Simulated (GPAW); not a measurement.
## Dielectric function and optical constants of GaAs

Wanted: where GaAs starts to absorb, how strongly, and its refractive index.

Method: DFT, LDA, plane-wave PAW (GPAW data sets), scalar-relativistic, RPA, optical limit, in GPAW 26.7.0.

**1. Starting point**

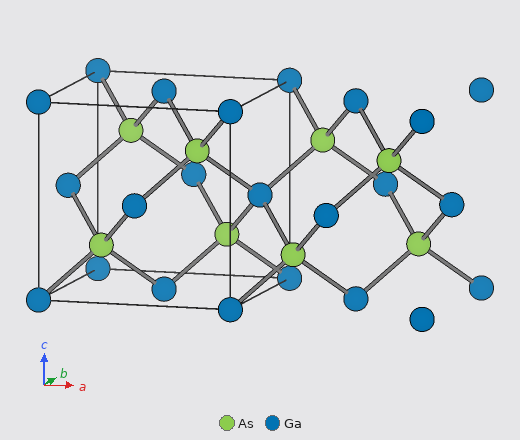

The cell as given, slightly off an axis (arsenic green, gallium blue). 2×1×1 cells are drawn. This picture shows the conventional cell, with its axes. Bonds to atoms that aren't drawn are left out. Some periodic images of atoms are drawn too.

As a file:

```cif
data_structure
_symmetry_space_group_name_H-M 'F-43m'
_symmetry_Int_Tables_number 216
_cell_length_a 5.6537
_cell_length_b 5.6537
_cell_length_c 5.6537
_cell_angle_alpha 90.000
_cell_angle_beta 90.000
_cell_angle_gamma 90.000
_cell_volume 180.72
loop_
_atom_site_label
_atom_site_type_symbol
_atom_site_symmetry_multiplicity
_atom_site_Wyckoff_symbol
_atom_site_fract_x
_atom_site_fract_y
_atom_site_fract_z
_atom_site_occupancy
As1 As 4 c 0.25000 0.25000 0.25000 1
Ga1 Ga 4 a 0.00000 0.00000 0.00000 1
```

**2. Bands for the response**

At the fixed density, many empty bands are solved on the mesh of the response, since the spectrum sums over them.

This step: DFT, LDA, plane-wave PAW (GPAW data sets), scalar-relativistic, bands at fixed density (GPAW 26.7.0).

nscf.py reads:

```python
from ase.dft.bandgap import bandgap
from gpaw import GPAW, FermiDirac

calc = GPAW('gs.gpw').fixed_density(kpts={'size': (11, 11, 11), 'gamma': True}, nbands=45, convergence={'bands': 39},
                                    occupations=FermiDirac(0.001), txt='nscf.txt')
print('gap (eV)', bandgap(calc, output=None)[0])
print('direct gap (eV)', bandgap(calc, direct=True, output=None)[0])
print('top band over the Fermi level (eV)', min(calc.get_eigenvalues(kpt=k)[38] for k in range(len(calc.get_ibz_k_points()))) - calc.get_fermi_level())
calc.write('full.gpw', mode='all')
```

Run with:

```
$ OMP_NUM_THREADS=1 python nscf.py
```

Numbers of over 12 decimals in the logs are rounded to 6 here.

Log:

```text
Diagonalizing LCAO Hamiltonian
Converting LCAO to pw mode
convergence criteria:
- Maximum integral of absolute [eigenst]ate change: 4e-08 eV^2 / valence electron
maximum number of iterations: 150

SCF iterations
|iter     |      energy | eigst |  dens |
|iter:   1||             | +4.06 |       |
|iter:   2||             | +2.66 |       |
|iter:   3||             | +1.63 |       |
|iter:   4||             | +0.44 |       |
|iter:   5||             | -0.67 |       |
|iter:   6||             | -1.67 |       |
|iter:   7||             | -2.58 |       |
|iter:   8||             | -3.35 |       |
|iter:   9||             | -4.07 |       |
|iter:  10||             | -4.63 |       |
|iter:  11||             | -5.24 |       |
|iter:  12||             | -5.69 |       |
|iter:  13||             | -6.19 |       |
|iter:  14||             | -6.58 |       |
|iter:  15||             | -7.05 |       |
|iter:  16||             | -7.43c|       |
SCF steps: 16
  __  _  _
 | _ |_)|_||  |
 |__||  | ||/\| - 26.7.0

Versions:
  Python: 3.12.14
  ASE:    3.29.0
  Numpy:  2.5.5
  Scipy:  1.18.1
  Libxc:  7.0.0

Input parameters:
  mode=PW(ecut=500.0),
  convergence={'bands': 39},
  gpts=array([21, 21, 21]),
  kpts=MonkhorstPack(size=(11, 11, 11), gamma=True),
  maxiter=150,
  nbands=45,
  occupations=Occupations(name='fermi-dirac', width=0.001, fixmagmom=False),
  parallel={},
  xc=XC(name='LDA')

--- standard output ---
gap (eV) 0.361257
direct gap (eV) 0.361257
top band over the Fermi level (eV) 38.596760
```

The job ended after 81 s (1 thread of Arm Neoverse V1, shared host; peak memory 0.19 GiB).

This step gave:

* gap on the k-mesh: 0.3613 eV
* direct gap on the mesh: 0.3613 eV

**3. Dielectric function, RPA**

Transitions between filled and empty bands, summed over the zone, give the optical response, so mesh, band count and broadening shape it.

The induced potential is part of this response.

This step: DFT, LDA, plane-wave PAW (GPAW data sets), scalar-relativistic, RPA, optical limit (GPAW 26.7.0).

df.py reads:

```python
from gpaw.response.df import DielectricFunction

df = DielectricFunction('full.gpw', frequencies={'type': 'nonlinear', 'domega0': 0.03, 'omega2': 8},
                        ecut=50,
                        eta=0.15,
                        nbands=39,
                        txt='df.txt')
for direction in ['x']:
    df.get_dielectric_function(xc='RPA', direction=direction, filename=f'df_{direction}.csv')
```

Run with:

```
$ OMP_NUM_THREADS=1 python df.py
```

Log:

```text
Using integrator: PointIntegrator
NonLinearFrequencyDescriptor(from 0.000 to 55.235 eV, 478 points)
Nonperiodic BCs:  [False False False]
Using integrator: PointIntegrator
NonLinearFrequencyDescriptor(from 0.000 to 55.235 eV, 478 points)
Nonperiodic BCs:  [False False False]

Calculating chi0 body with:
    Ground state adapter containing:
    Number of spins: 1
    Number of kpoints: 1331
    Number of irreducible kpoints: 56
    Number of completely occupied states: 4
    Number of partially occupied states: 4

    Linear response parametrization:
    q_c: [0.0, 0.0, 0.0]
    Number of frequency points: 478
    Planewave cutoff: 50.0
    Number of bands: 39
    Number of planewaves: 27
    Broadening (eta): 0.15

Integrating chi0 body.

Symmetries of q_c:
    Direct symmetries (Uq -> q): 24
    Indirect symmetries (TUq -> q): 24
In total 48 allowed symmetries.

56 groups of equivalent kpoints. 95.792637% reduction.

Integral kind: spectral function

Calculating chi0 optical extensions with:
    Ground state adapter containing:
    Number of spins: 1
    Number of kpoints: 1331
    Number of irreducible kpoints: 56
    Number of completely occupied states: 4
    Number of partially occupied states: 4

    Linear response parametrization:
    Number of frequency points: 478
    Planewave cutoff: 50.0
    Number of bands: 39
    Number of planewaves: 27
    Broadening (eta): 0.15
Integrating chi0 head and wings.

Symmetries of q_c:
    Direct symmetries (Uq -> q): 24
    Indirect symmetries (TUq -> q): 24
In total 48 allowed symmetries.

56 groups of equivalent kpoints. 95.792637% reduction.

Integral kind: spectral function wings
```

Wall time 6.6 s (1 thread); peak memory 0.21 GiB.

Read-outs, printed or worked out from the files:

* electronic dielectric constant ε∞, mean over x, y and z (by symmetry where fewer were run): 27.97

Some rows of df_x.csv (energy; Re and Im without local fields; Re and Im with them):

```text
0.000000, 29.004308, 0.000000, 27.969070, 0.000000
0.429336, 11.301958, 16.283704, 10.240187, 16.356434
0.878195, 13.379708, 2.068583, 12.214809, 2.039771
1.347938, 18.577438, 5.017151, 17.273007, 4.878433
1.840057, 21.707995, 9.372518, 20.119043, 8.864711
2.356191, 12.017853, 9.272371, 10.465429, 8.868764
2.898142, 11.297483, 12.218806, 9.686791, 11.340861
3.467895, 13.788750, 11.824469, 11.209463, 10.238983
4.067647, 0.464610, 29.033682, 2.861967, 25.102988
4.699832, 2.389535, 15.844135, 2.643487, 12.555517
5.367152, -5.619716, 8.488804, -5.363229, 7.688484
6.072622, -4.740789, 5.582460, -4.211059, 5.002314
6.819608, -4.332748, 5.520358, -3.101295, 5.170418
7.611886, -3.424757, 2.511127, -3.096408, 2.432592
8.453705, -2.398526, 1.952280, -2.051186, 1.747368
9.349861, -2.203608, 1.882376, -1.620697, 1.921832
10.305790, -1.673700, 1.010357, -1.426702, 1.114508
11.327680, -1.240518, 0.742765, -1.060477, 0.843149
12.422601, -0.828850, 0.595569, -0.672010, 0.641888
13.598673, -0.483929, 0.432617, -0.334567, 0.442634
```

The Im ε, E ∥ x has structure finer than the step of the table below, so its rows give means over 1 eV, whole bins alone (the curve runs from 0 to 14.0 eV). Peaks (eV: height): 0.4: 19.4, 2.0: 18.2, 4.1: 25.1, 4.9: 17.3.

Sum at mesh points, not converged in k; values under the direct gap are tails of Lorentzian lines. Im ε, E ∥ x against photon energy; means over each step:

```tsv
photon energy (eV)	Im ε, E ∥ x
1	3.83
2	10.1
3	10.6
4	16.9
5	12.0
6	6.18
7	4.26
8	2.28
9	1.92
10	1.32
11	1.03
12	0.688
13	0.499
```

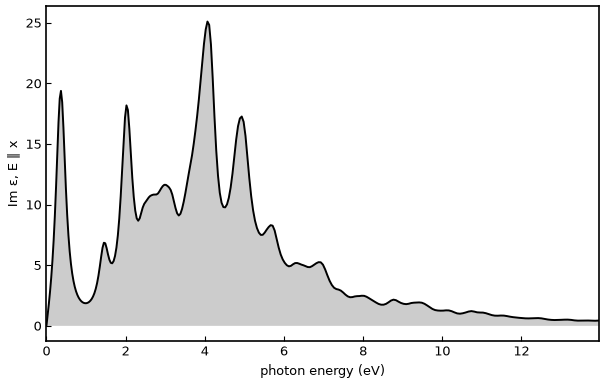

Im ε, E ∥ x against photon energy.

The reflectivity at normal incidence, E ∥ x has structure finer than the step of the table below, so its rows give means over 1 eV, whole bins alone (the curve runs from 0 to 14.0 eV). Peaks (eV: height): 4.2: 60.3, 5.2: 62.0, 5.9: 59.1, 7.2: 60.5, 9.8: 54.3, 11.3: 51.3, 12.7: 50.0.

Sum at mesh points, not converged in k. Reflectivity at normal incidence, E ∥ x against photon energy; means over each step:

```tsv
photon energy (eV)	reflectivity at normal incidence, E ∥ x (%)
1	33.7
2	40.1
3	37.8
4	50.1
5	52.8
6	53.7
7	54.3
8	54.4
9	46.2
10	51.3
11	47.3
12	49.0
13	45.8
```

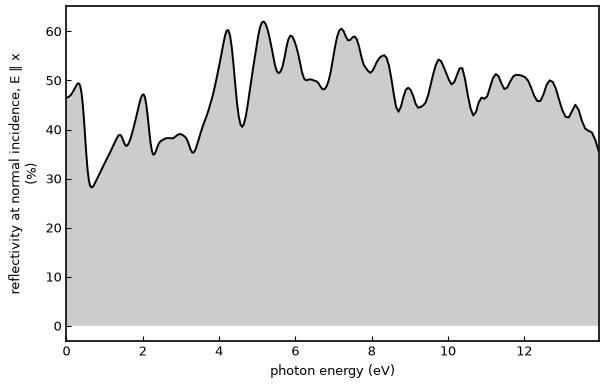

Reflectivity at normal incidence, E ∥ x against photon energy.

The Im ε, E ∥ x has structure finer than the step of the table below, so its rows give means over 1 eV, whole bins alone (the curve runs from 0 to 14.0 eV). Peaks (eV: height): without local fields 0.4: 19.3, 2.0: 18.8, 4.0: 29.1, 4.8: 19.5; with local fields 0.4: 19.4, 2.0: 18.2, 4.1: 25.1, 4.9: 17.3.

Sum at mesh points, not converged in k; values under the direct gap are tails of Lorentzian lines. The Im ε, E ∥ x by photon energy; means over each step:

```tsv
photon energy (eV)	without local fields	with local fields
1	3.89	3.83
2	10.5	10.1
3	11.5	10.6
4	19.6	16.9
5	13.4	12.0
6	6.90	6.18
7	4.38	4.26
8	2.44	2.28
9	2.02	1.92
10	1.22	1.32
11	0.949	1.03
12	0.621	0.688
13	0.483	0.499
```

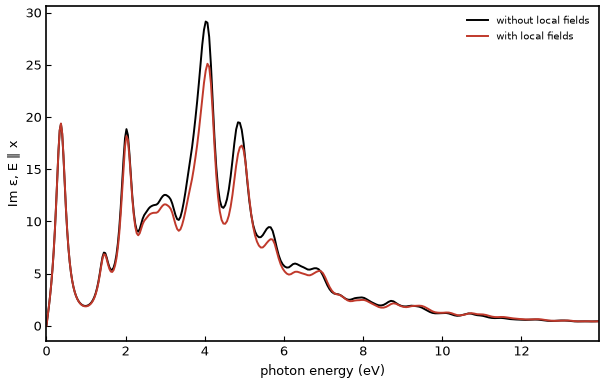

Im ε, E ∥ x against photon energy.

Sum at mesh points, not converged in k; values under the direct gap are tails of Lorentzian lines. The loss function −Im 1/ε at q → 0, E ∥ x by energy loss; read off at these points:

```tsv
energy loss (eV)	loss function −Im 1/ε at q → 0, E ∥ x
0	0
1	0.00996
2	0.0315
3	0.0541
4	0.0386
5	0.0550
6	0.106
7	0.120
8	0.201
9	0.279
10	0.335
11	0.439
12	0.591
13	1.06
```

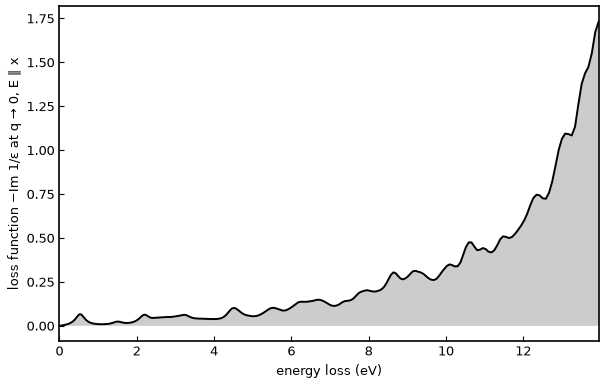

Loss function −Im 1/ε at q → 0, E ∥ x, plotted against energy loss.

At chosen wavelengths:

```tsv
wavelength (nm)	n	k	R (%)	1/α
1064	3.94	0.298	35.7	284 nm
633	4.63	1.703	46.5	30 nm
450	3.51	1.545	38.2	23 nm
405	3.37	1.709	38.8	19 nm
365	3.46	1.353	36.3	21 nm
248	2.44	3.357	57.8	5.9 nm
193	1.17	2.165	50.2	7.1 nm
```

Below the direct gap, k and the depth come from the tails of the Lorentzian lines, not from transitions.

Rows near the edge hang on the gap, which this functional as a rule makes too small, and phonon-assisted absorption is left out.

**4. What came out**

```json
{
  "electronic dielectric constant ε∞, mean over x, y and z (by symmetry where fewer were run) (RPA)": "28.0"
}
```

**Reading.** At this level (LDA, RPA) GaAs has ε∞ = 28.0 and n = 3.37 at 1550 nm. On the mesh the gap is 0.36 eV and the least direct gap 0.36 eV. Local fields change the static value along x from 29.00 to 27.97 (-4 %). Excitons and phonon-assisted transitions are missing; LDA gaps are as a rule too small, which pulls the onset down and ε∞ up. The sum runs over mesh points 0.17 Å⁻¹ apart with no interpolation, so peaks are partly noise of the mesh; over so small a direct gap single mesh points weigh heavily, so ε∞, n and their changes from run to run can be far off.

[Machine, clock and banner lines and Python warnings are left out of the logs.]

[Logs are printed without paths, hosts, clocks, repeated set-up lines and the standing remarks that a program may print on its own settings, such as how far it seeks lower states.]

[Hosts, paths, dates, database ids (printed as entryN), source tags and the programs' standing remarks are cut or masked in the printed files.]
